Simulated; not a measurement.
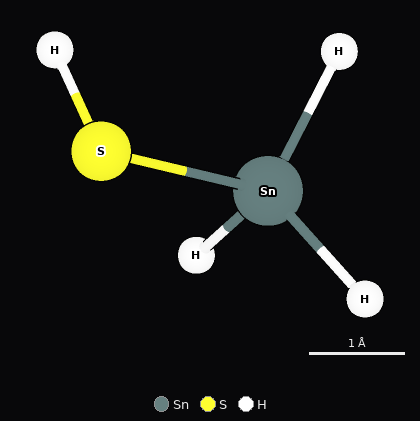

The structure as given in the input (ball-and-stick view, seen at a tilt). Sticks mark near contacts. Bond lengths as drawn: H–S 1.34 Å, H–Sn 1.70 to 1.71 Å and S–Sn 2.43 Å.

# Run report: SnH₄S, geometry relaxation

The run: geometry relaxation of SnH₄S. Method and program: RKS PBE0-D4/def2-TZVP.

Figures and captions count atoms from 1; the log counts them from 0 in places.

## What the program printed
```
Functional definition: PBE0
  name "PBE0"
  cite "Adamo & Barone, J. Chem. Phys. 110, 6158 (1999) doi:10.1063/1.478522"
  cite "Perdew, Burke & Ernzerhof, Phys. Rev. Lett. 77, 3865 (1996) doi:10.1103/PhysRevLett.77.3865"
  parent pbe
  parameter a = 0.25
  parameter kappa = 0.804
  parameter beta = 0.06672455060314922
  exchange = (1 - a)*pbe_x(kappa = kappa, mu = beta*pi^2/3) + a*exact_x
  correlation = pbe_c(beta = beta)
908 factors; their error is unknown
mean field evaluation 1: about -16727.9330 eV, gradient 1.7e1 eV
mean field evaluation 2: about -16727.9455 eV, gradient 1.8e1 eV
mean field evaluation 4: about -16728.6707 eV, gradient 5.9e-1 eV
mean field evaluation 8: about -16728.7683 eV, gradient 1.9e-1 eV
mean field evaluation 16: about -16728.7684 eV, gradient 1.4e-5 eV
mean field -16728.76838281 eV, -614.7708989018 hartree, gradient 1.4e-5 eV, S^2 0.000000; 0 other end points of the search recorded, 0 dependent functions left out
the calculation of the forces begins
reference -16728.76841589 eV, -614.7709001173 hartree; 21, 21 occupied and 90, 90 virtual orbitals, 908 factors
relax step   1: F+E_penalty+E_count = -16728.85875892 eV  Δ(F+E_penalty+E_count) = +0.000e0 eV  max|allowed force component| = 3.759e-1 eV/Å  Δτ_max = 0.0000 Å  (25 SCF iters, accepted)
these checks for a lower state are left out or cut short: starts, cluster_reference, orbital_swaps, neighbouring_geometries, increment
908 factors; their error is unknown
mean field -16728.76752532 eV, -614.7708673898 hartree, gradient 1.9e-5 eV, S^2 0.000000; 0 other end points of the search recorded, 0 dependent functions left out
[... from here on the field's lines of each further geometry are left out, up to the last ...]
relax step   2: F+E_penalty+E_count = -16728.85809981 eV  Δ(F+E_penalty+E_count) = +6.591e-4 eV  max|allowed force component| = 2.340e-1 eV/Å  Δτ_max = 0.0667 Å  (28 SCF iters, rejected (line search))
relax step   3: F+E_penalty+E_count = -16728.86911200 eV  Δ(F+E_penalty+E_count) = -1.035e-2 eV  max|allowed force component| = 2.872e-2 eV/Å  Δτ_max = 0.0327 Å  (27 SCF iters, accepted)
relax step   4: F+E_penalty+E_count = -16728.87023337 eV  Δ(F+E_penalty+E_count) = -1.121e-3 eV  max|allowed force component| = 1.892e-2 eV/Å  Δτ_max = 0.0607 Å  (27 SCF iters, accepted)
relax step   5: F+E_penalty+E_count = -16728.86767579 eV  Δ(F+E_penalty+E_count) = +2.558e-3 eV  max|allowed force component| = 2.900e-1 eV/Å  Δτ_max = 0.0857 Å  (27 SCF iters, rejected (line search))
relax step   6: F+E_penalty+E_count = -16728.87057196 eV  Δ(F+E_penalty+E_count) = -3.386e-4 eV  max|allowed force component| = 4.204e-3 eV/Å  Δτ_max = 0.0344 Å  (28 SCF iters, accepted)
relax step   7: F+E_penalty+E_count = -16728.87040990 eV  Δ(F+E_penalty+E_count) = +1.621e-4 eV  max|allowed force component| = 9.631e-2 eV/Å  Δτ_max = 0.0582 Å  (27 SCF iters, rejected (line search))
relax step   8: F+E_penalty+E_count = -16728.87070594 eV  Δ(F+E_penalty+E_count) = -1.340e-4 eV  max|allowed force component| = 7.169e-3 eV/Å  Δτ_max = 0.0267 Å  (27 SCF iters, accepted)
relax step   9: F+E_penalty+E_count = -16728.87068668 eV  Δ(F+E_penalty+E_count) = +1.926e-5 eV  max|allowed force component| = 3.000e-2 eV/Å  Δτ_max = 0.0255 Å  (27 SCF iters, rejected (line search))
relax step  10: F+E_penalty+E_count = -16728.87072784 eV  Δ(F+E_penalty+E_count) = -2.189e-5 eV  max|allowed force component| = 9.079e-3 eV/Å  Δτ_max = 0.0125 Å  (27 SCF iters, accepted)
relax step  11: F+E_penalty+E_count = -16728.87059629 eV  Δ(F+E_penalty+E_count) = +1.315e-4 eV  max|allowed force component| = 2.428e-2 eV/Å  Δτ_max = 0.0183 Å  (27 SCF iters, rejected (line search))
relax step  12: F+E_penalty+E_count = -16728.87074597 eV  Δ(F+E_penalty+E_count) = -1.813e-5 eV  max|allowed force component| = 3.608e-4 eV/Å  Δτ_max = 0.0050 Å  (29 SCF iters, accepted)
the calculation of the forces begins
reference -16728.78030682 eV, -614.7713371010 hartree; 21, 21 occupied and 90, 90 virtual orbitals, 908 factors
relax step  13: F+E_penalty+E_count = -16728.87074876 eV  Δ(F+E_penalty+E_count) = -2.792e-6 eV  max|allowed force component| = 1.822e-3 eV/Å  Δτ_max = 0.0065 Å  (28 SCF iters, accepted)
```

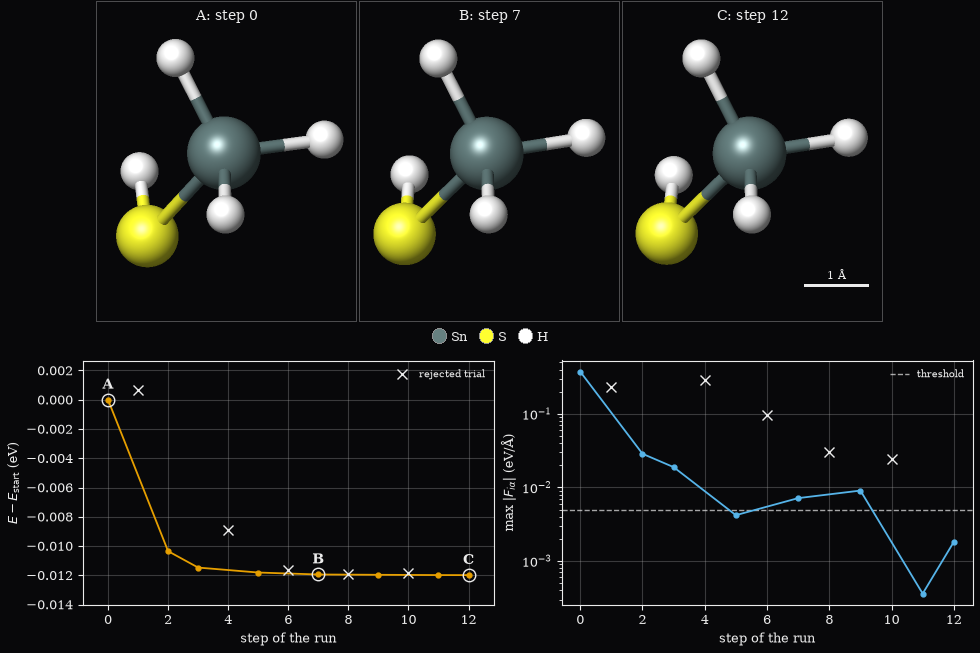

Frames of the relaxation (ball-and-stick view, seen at a tilt) above the curves, on which the letters mark them (the first geometry is step 0 here and step 1 in the log).

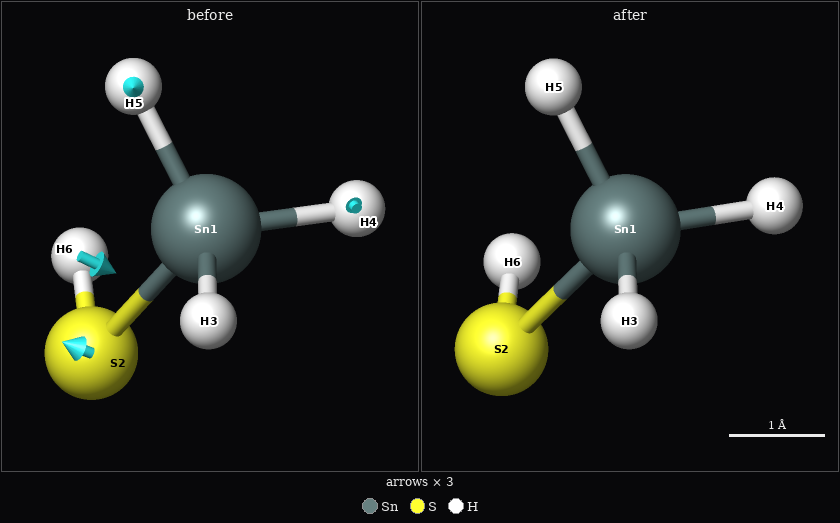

Before (left) and after (right) the relaxation, at one scale (ball-and-stick view, seen at a tilt). The teal arrows give the displacements, magnified 3 times. H6 moves most after the best rigid fit: 0.15 Å. Largest moves by element: H 0.15 Å, S 0.12 Å, Sn 0.02 Å. Among the contacts that change: Sn1–S2 2.428 → 2.405 Å, Sn1–H5 1.697 → 1.706 Å, Sn1–H4 1.710 → 1.706 Å, Sn1–H3 1.697 → 1.701 Å. Among the angles that change: H3–Sn1–H5 114.6° → 111.4°, S2–Sn1–H4 106.7° → 109.5°. The energy falls by 0.012 eV in 12 geometry steps. Largest force component: 0.38 eV/Å at the start, 0.0018 eV/Å at the end. The line search rejected the trial steps at points 1, 4, 6, 8, 10 (counted from 0) and went back. (Atoms are counted from 1 in the order of the input.)

```
908 factors; their error is unknown
mean field -16728.78027375 eV, -614.7713358857 hartree, gradient 1.4e-5 eV, S^2 0.000000; 1 other end points of the search recorded, 0 dependent functions left out
the calculation of the forces begins
reference -16728.78030682 eV, -614.7713371010 hartree; 21, 21 occupied and 90, 90 virtual orbitals, 908 factors
Total energy: -16728.87078183 eV, -614.7746619963 hartree
Atom 0 at    -0.913005     0.755788     0.537769 Å, force     0.000199    -0.000631    -0.000032 eV/Å
Atom 1 at     0.244747    -1.239336     1.219486 Å, force     0.001397     0.000982     0.001632 eV/Å
Atom 2 at    -1.913539     0.259203    -0.744993 Å, force    -0.000198    -0.000042    -0.000035 eV/Å
Atom 3 at    -1.828687     1.356103     1.845440 Å, force    -0.000118     0.000426     0.000063 eV/Å
Atom 4 at     0.220044     1.923927     0.027336 Å, force     0.000100     0.000249     0.000194 eV/Å
Atom 5 at     0.934569    -0.618392     2.190566 Å, force    -0.001380    -0.000983    -0.001822 eV/Å
Dipole moment:    -0.059542     0.312117     0.030366 e Å
```

## Trajectory as extended XYZ (Å, eV, eV/Å), 13 frames, from step=1 to step=13
```
6
Properties=species:S:1:pos:R:3:forces:R:3 step=1 energy=-16728.85876
Sn   -0.9256    0.7657    0.5223   -0.0035  -0.2796   0.3759
S     0.1653   -1.2538    1.3135   -0.0638   0.1520  -0.1424
H    -1.9136    0.2605   -0.7615    0.0268   0.0165  -0.0748
H    -1.8800    1.3493    1.8162    0.0144   0.0486  -0.0736
H     0.2543    1.9098    0.0989    0.0428   0.0389  -0.0862
H     1.0436   -0.5941    2.0862   -0.0168   0.0235   0.0012
6
Properties=species:S:1:pos:R:3:forces:R:3 step=2 energy=-16728.85810 accepted=F
Sn   -0.9278    0.7359    0.5818   -0.0774   0.0442  -0.2340
S     0.1894   -1.2761    1.2717    0.0376   0.1920   0.1102
H    -1.8696    0.2665   -0.7569   -0.0492   0.0021   0.0304
H    -1.8953    1.3925    1.8260    0.0349  -0.0625   0.0176
H     0.2433    1.8753    0.0874    0.0169  -0.0105   0.0552
H     1.0042   -0.5568    2.0655    0.0372  -0.1652   0.0206
6
Properties=species:S:1:pos:R:3:forces:R:3 step=3 energy=-16728.86911
Sn   -0.9322    0.7516    0.5510    0.0204  -0.0130   0.0282
S     0.1802   -1.2511    1.2914    0.0078   0.0032  -0.0112
H    -1.8972    0.2669   -0.7638    0.0089  -0.0038   0.0055
H    -1.8910    1.3726    1.8179   -0.0025   0.0078  -0.0014
H     0.2453    1.8940    0.0876   -0.0060   0.0012  -0.0094
H     1.0390   -0.5967    2.0916   -0.0287   0.0047  -0.0117
6
Properties=species:S:1:pos:R:3:forces:R:3 step=4 energy=-16728.87023
Sn   -0.9231    0.7537    0.5484   -0.0019  -0.0048  -0.0039
S     0.2062   -1.2487    1.2573   -0.0117  -0.0065  -0.0182
H    -1.9005    0.2603   -0.7534   -0.0010   0.0011   0.0004
H    -1.8672    1.3701    1.8285    0.0031  -0.0020   0.0044
H     0.2332    1.9084    0.0620    0.0028  -0.0003  -0.0016
H     0.9955   -0.6065    2.1327    0.0087   0.0126   0.0189
6
Properties=species:S:1:pos:R:3:forces:R:3 step=5 energy=-16728.86768 accepted=F
Sn   -0.9126    0.7573    0.5406   -0.0120   0.0038  -0.0172
S     0.2420   -1.2430    1.2111    0.1984   0.1839   0.2900
H    -1.9102    0.2548   -0.7423   -0.0075   0.0079  -0.0030
H    -1.8327    1.3627    1.8439    0.0128  -0.0127  -0.0025
H     0.2176    1.9270    0.0259    0.0009  -0.0058   0.0070
H     0.9401   -0.6216    2.1964   -0.1926  -0.1772  -0.2742
6
Properties=species:S:1:pos:R:3:forces:R:3 step=6 energy=-16728.87057
Sn   -0.9195    0.7541    0.5437   -0.0003   0.0036   0.0001
S     0.2217   -1.2451    1.2415    0.0016  -0.0019  -0.0019
H    -1.9069    0.2610   -0.7508    0.0013   0.0001   0.0024
H    -1.8517    1.3635    1.8361    0.0042  -0.0016  -0.0023
H     0.2291    1.9134    0.0481   -0.0032  -0.0014   0.0001
H     0.9714   -0.6096    2.1571   -0.0036   0.0012   0.0016
6
Properties=species:S:1:pos:R:3:forces:R:3 step=7 energy=-16728.87041 accepted=F
Sn   -0.9122    0.7552    0.5366   -0.0033   0.0066   0.0017
S     0.2479   -1.2397    1.2146    0.0644   0.0631   0.0963
H    -1.9157    0.2596   -0.7446    0.0018   0.0013   0.0015
H    -1.8254    1.3548    1.8472    0.0052  -0.0039  -0.0071
H     0.2198    1.9246    0.0248   -0.0049  -0.0041   0.0015
H     0.9297   -0.6173    2.1970   -0.0633  -0.0630  -0.0939
6
Properties=species:S:1:pos:R:3:forces:R:3 step=8 energy=-16728.87071
Sn   -0.9162    0.7547    0.5404    0.0000   0.0023   0.0005
S     0.2334   -1.2425    1.2299    0.0072   0.0051   0.0065
H    -1.9103    0.2605   -0.7483   -0.0005  -0.0005   0.0018
H    -1.8389    1.3591    1.8416    0.0013  -0.0006  -0.0024
H     0.2242    1.9187    0.0370   -0.0007  -0.0005   0.0004
H     0.9518   -0.6132    2.1750   -0.0072  -0.0057  -0.0067
6
Properties=species:S:1:pos:R:3:forces:R:3 step=9 energy=-16728.87069 accepted=F
Sn   -0.9130    0.7562    0.5375    0.0005  -0.0003   0.0015
S     0.2472   -1.2384    1.2166    0.0160   0.0136   0.0300
H    -1.9160    0.2584   -0.7429    0.0046   0.0019  -0.0038
H    -1.8304    1.3574    1.8436    0.0042  -0.0013   0.0030
H     0.2221    1.9231    0.0284   -0.0057   0.0013  -0.0026
H     0.9343   -0.6192    2.1925   -0.0195  -0.0151  -0.0281
6
Properties=species:S:1:pos:R:3:forces:R:3 step=10 energy=-16728.87073
Sn   -0.9138    0.7552    0.5393   -0.0050  -0.0008  -0.0026
S     0.2385   -1.2418    1.2247    0.0058   0.0091   0.0044
H    -1.9111    0.2593   -0.7463   -0.0014   0.0003   0.0001
H    -1.8329    1.3576    1.8436   -0.0002  -0.0002   0.0005
H     0.2210    1.9228    0.0317    0.0034  -0.0020   0.0006
H     0.9424   -0.6158    2.1826   -0.0026  -0.0063  -0.0031
6
Properties=species:S:1:pos:R:3:forces:R:3 step=11 energy=-16728.87060 accepted=F
Sn   -0.9155    0.7565    0.5355    0.0243   0.0016   0.0154
S     0.2485   -1.2352    1.2170    0.0026  -0.0201   0.0015
H    -1.9159    0.2599   -0.7473   -0.0010  -0.0014   0.0046
H    -1.8251    1.3546    1.8482   -0.0075   0.0031  -0.0057
H     0.2199    1.9223    0.0253   -0.0060   0.0077  -0.0038
H     0.9322   -0.6209    2.1969   -0.0124   0.0091  -0.0120
6
Properties=species:S:1:pos:R:3:forces:R:3 step=12 energy=-16728.87075
Sn   -0.9138    0.7555    0.5385    0.0002   0.0000   0.0000
S     0.2418   -1.2402    1.2222    0.0003   0.0004  -0.0001
H    -1.9127    0.2593   -0.7458   -0.0002   0.0001   0.0001
H    -1.8315    1.3572    1.8442    0.0000  -0.0002   0.0000
H     0.2212    1.9226    0.0302    0.0001   0.0000  -0.0003
H     0.9392   -0.6170    2.1862   -0.0003  -0.0003   0.0003
6
Properties=species:S:1:pos:R:3:forces:R:3 step=13 energy=-16728.87075
Sn   -0.9130    0.7558    0.5378    0.0002  -0.0006   0.0000
S     0.2447   -1.2393    1.2195    0.0014   0.0010   0.0016
H    -1.9135    0.2592   -0.7450   -0.0002   0.0000   0.0000
H    -1.8287    1.3561    1.8454   -0.0001   0.0004   0.0001
H     0.2200    1.9239    0.0273    0.0001   0.0002   0.0002
H     0.9346   -0.6184    2.1906   -0.0014  -0.0010  -0.0018
```

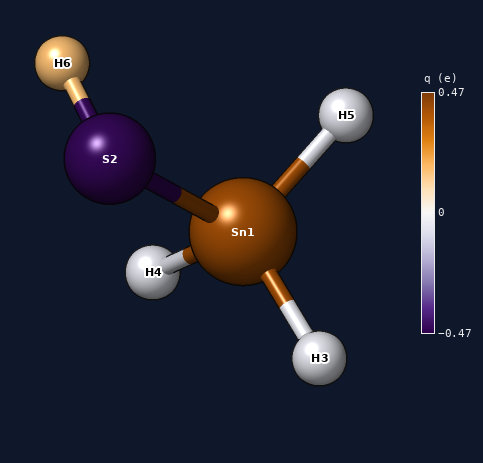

Mulliken charges, as the colour of each atom (ball-and-stick view, seen at a tilt; atoms are numbered from 1 in the order of the input; Mulliken charges depend strongly on the basis). By element: Sn +0.41, S −0.44 and H −0.05 to +0.17 e.

This output came from the following input.

## Input
```yaml
crystal:
  periodic: [false, false, false]
  atoms:
    - {symbol: Sn, position_ang: [-0.925565, 0.765708, 0.522260]}
    - {symbol: S, position_ang: [0.165344, -1.253820, 1.313536]}
    - {symbol: H, position_ang: [-1.913564, 0.260454, -0.761494]}
    - {symbol: H, position_ang: [-1.879983, 1.349283, 1.816177]}
    - {symbol: H, position_ang: [0.254309, 1.909818, 0.098911]}
    - {symbol: H, position_ang: [1.043589, -0.594150, 2.086214]}
basis:
  gaussian: {orbitals: def2-TZVP}
hamiltonian: {xc: pbe0, dispersion: d4}
relax: {f_tol: 0.005, max_steps: 200}
```

Command:
```bash
dft run in.yaml --threads 4 --pin off --events-out ev --progress --plain --max-ram 9574MiB
```

## Key numbers

```csv
quantity,value
outcome,converged
total energy,−16728.8708 eV
mean-field energy,−16728.7803 eV
dispersion energy,−0.0905 eV
SCF solution under orbital rotations,stable
largest force (length of the vector) at the end,0.002 eV/Å
dipole moment,1.53 D
hardware,"4 threads of Arm Neoverse V2, 23 GiB of memory available, shared host"
wall time,11 s (CPU time 40 s)
peak memory,0.44 GiB
```
